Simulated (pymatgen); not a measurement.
# The Debye–Waller factor in a powder pattern: NaP₅

NaP₅, orthorhombic, space group Pnma (No. 62), with a = 10.993 Å, b = 6.529 Å and c = 7.007 Å (computed by DFT). The lines were computed for X-rays of 0.7749 Å by kinematic theory, once with the atoms at rest and then with B factors that average 1.44 Å², 2.87 Å² and 5.74 Å². Each pattern is scaled to its strongest line; the right panel compares each line with its height for atoms at rest, relative to the line at the lowest angle.

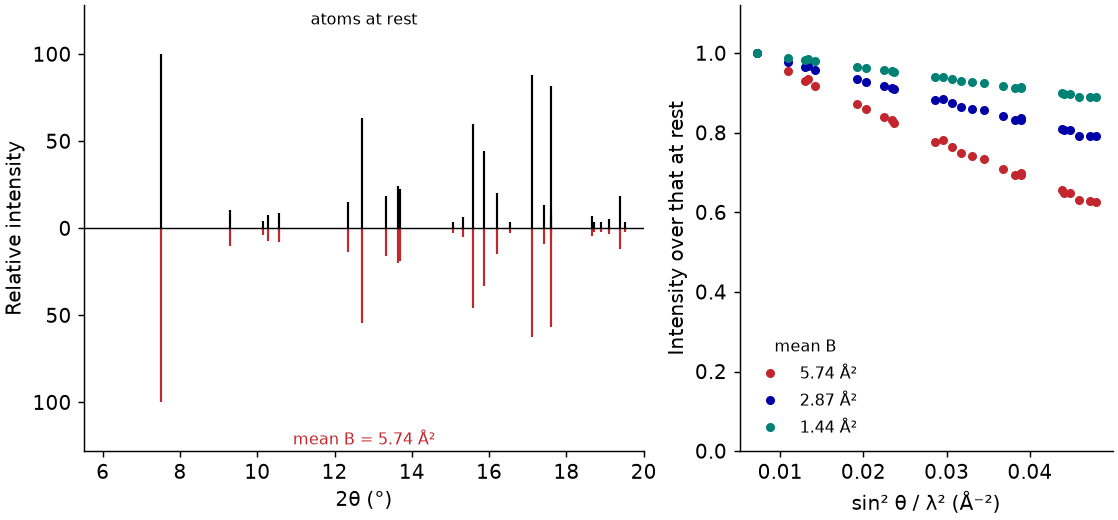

Thermal motion leaves every line where it is and weakens it by exp(−2B sin² θ/λ²), the more the higher the angle. (103) at 19.53°, the line at the highest angle that all runs share, keeps 62 % of its intensity when B averages 5.74 Å², measured against (101) at 7.52°. The formula with that mean B gives 63 %. Whether NaP₅ takes this structure at room conditions isn't tested here.

Wall times of the underlying runs (pymatgen, X-ray powder pattern, NaP5): 4 runs, 1.2 s each, on 1 thread of Arm Neoverse V2, shared host.
